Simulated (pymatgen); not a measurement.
# X-ray and neutron powder patterns of CaTiO₃

CaTiO₃, orthorhombic, space group Cmcm (No. 63), a = 7.613 Å, b = 7.693 Å and c = 7.685 Å (computed by DFT). The two patterns below are simulations from the same structure, for Cu Kα₁ radiation (1.5406 Å) and neutrons of 2.52 Å (without magnetic scattering). The axis Q = 4π sin θ/λ doesn’t depend on the wavelength, so lines of the same planes stand at the same place.

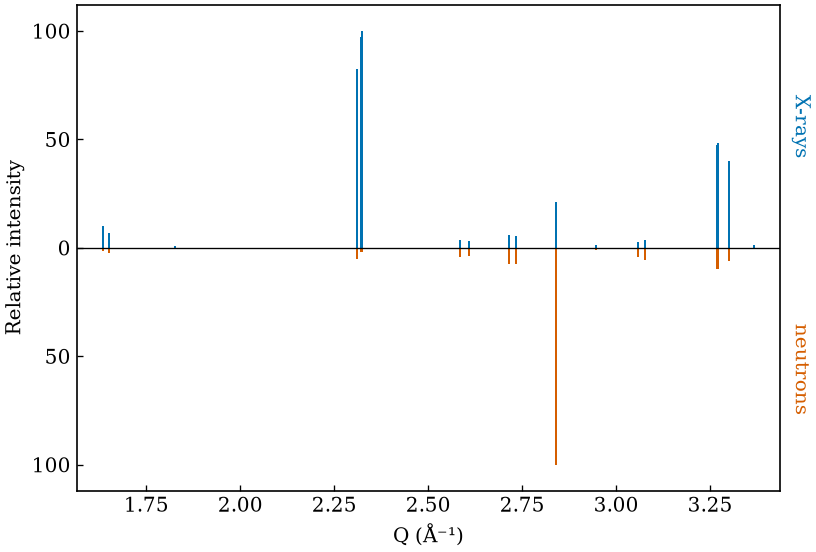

In the range that both cover, (202) (d = 2.704 Å) is the strongest line with X-rays and (222) (d = 2.212 Å) with neutrons. (222) goes from 21 % with X-rays to 100 % with neutrons. (202) goes from 100 % with X-rays to 2 % with neutrons. X-rays scatter from electrons, so Ti with 22 of them outweighs O with 8, and the atoms' scattering falls off towards high Q. Neutrons scatter from nuclei, without such a fall-off, and with scattering lengths that have nothing to do with the number of electrons: −3.4 fm for Ti, 4.7 fm for Ca and 5.8 fm for O. The negative sign of Ti means a phase opposite to that of the other nuclei. The X-ray pattern was computed with the atoms at rest, the neutron pattern with B factors of 0.4 to 0.6 Å². Both patterns are scaled to their strongest line in the range shown; lines under about 1 % are missing. The run says nothing on whether this crystal structure is the stable one.

What the underlying runs cost (pymatgen, CaTiO3), all on 1 thread of Arm Neoverse V2, shared host:

| run | wall time |
| --- | --- |
| X-ray powder pattern | 1.3 s |
| neutron powder pattern | 1.3 s |
